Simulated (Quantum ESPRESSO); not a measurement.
# How the valence spectrum of 1T-TiO₂ bilayer changes with photon energy

1T-TiO₂ bilayer, with a = 2.995 Å in the plane. Calculated in Quantum ESPRESSO with the PBEsol functional (a plane-wave cutoff of 544 eV and 12 × 12 × 1 k-points). Each shell's density of states is weighted with its atomic cross section and broadened (Gaussian of 0.45 eV, Lorentzian of 0.05 eV). Atoms further below the surface count less.

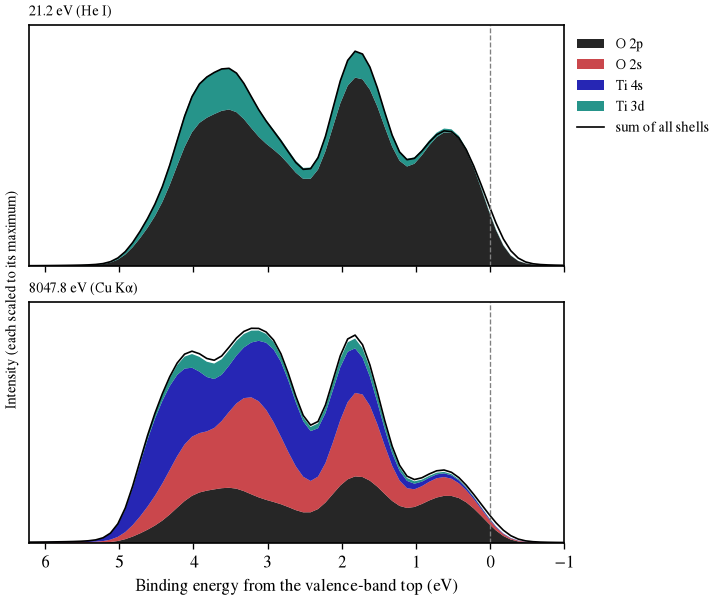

At 21.2 eV the plotted intensity is mainly O 2p (87 %) with Ti 3d (13 %). At 8047.8 eV the plotted intensity is a mix of O 2s (34 %), O 2p (30 %) and Ti 4s (30 %). The share of O 2s grows the most on going to the higher photon energy. Between 21.2 and 8047.8 eV the cross section per electron falls by a factor of 2.9 × 10⁷ for O 2p and of 17000 for Ti 4s. Another strong line lies outside the plot: O 2s at 16.0 eV (with 8047.8 eV photons).

Kohn–Sham levels stand in for ionisation energies here, which is an approximation.

Wall times in the study that this comes from, which may hold more runs than are used here (PBEsol, TiO2, 6 atoms, k-mesh 12×12×1, cutoff 544.2 eV), all on 8 MPI ranks of Arm Neoverse N1, shared host:

| program | run | wall time |
| --- | --- | --- |
| Quantum ESPRESSO's pw.x | SCF | 40 s |
| Quantum ESPRESSO's projwfc.x | projections | 1.4 s |

Each time is that of one step. Some steps read the files of earlier runs, which need not all be listed here.

[This study's Quantum ESPRESSO runs used version 7.5.]
